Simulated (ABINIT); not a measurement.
# The band structure of Sr₃BiN

Sr₃BiN in the cubic space group Pm3̄m; a = 5.235 Å. The plot shows bands taken from an LDA calculation by ABINIT (a plane-wave cutoff of 980 eV). Dots are the computed points. Zero is the top of the valence band.

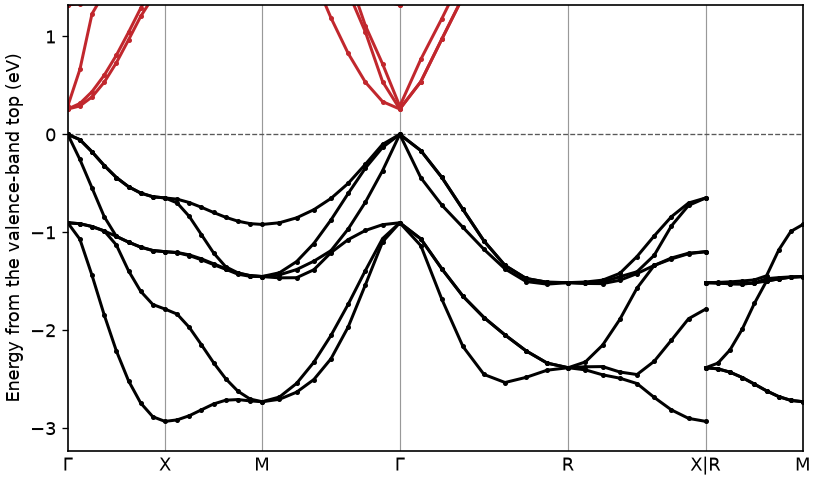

Both band edges lie at Γ on this path. The gap is 0.26 eV and direct on this path, to within 0.01 eV. The uppermost set of filled bands, six in number, spans 2.9 eV on these lines. The run leaves out spin–orbit coupling, which for Bi splits and shifts bands noticeably. The run says nothing on whether this crystal structure is the stable one.

| point | highest filled (eV) | lowest empty (eV) | difference (eV) |
| --- | --- | --- | --- |
| Γ | 0.00 | 0.26 | 0.26 |
| X | −0.65 | 1.48 | 2.13 |
| M | −0.92 | 1.99 | 2.91 |
| R | −1.51 | 1.82 | 3.33 |

Some of these levels lie outside the frame of the plot.

Measured cost of this study's runs, whether or not they are used above (ABINIT, LDA, Sr3BiN, 5 atoms, cutoff 36 Ha), all on 4 MPI ranks of Arm Neoverse V1, shared host:

| run | k-mesh | wall time |
| --- | --- | --- |
| SCF | 4×4×4 | 61 s |
| bands | – | 92 s |

Each time is that of one step. Some steps read the files of earlier runs, which need not all be listed here.
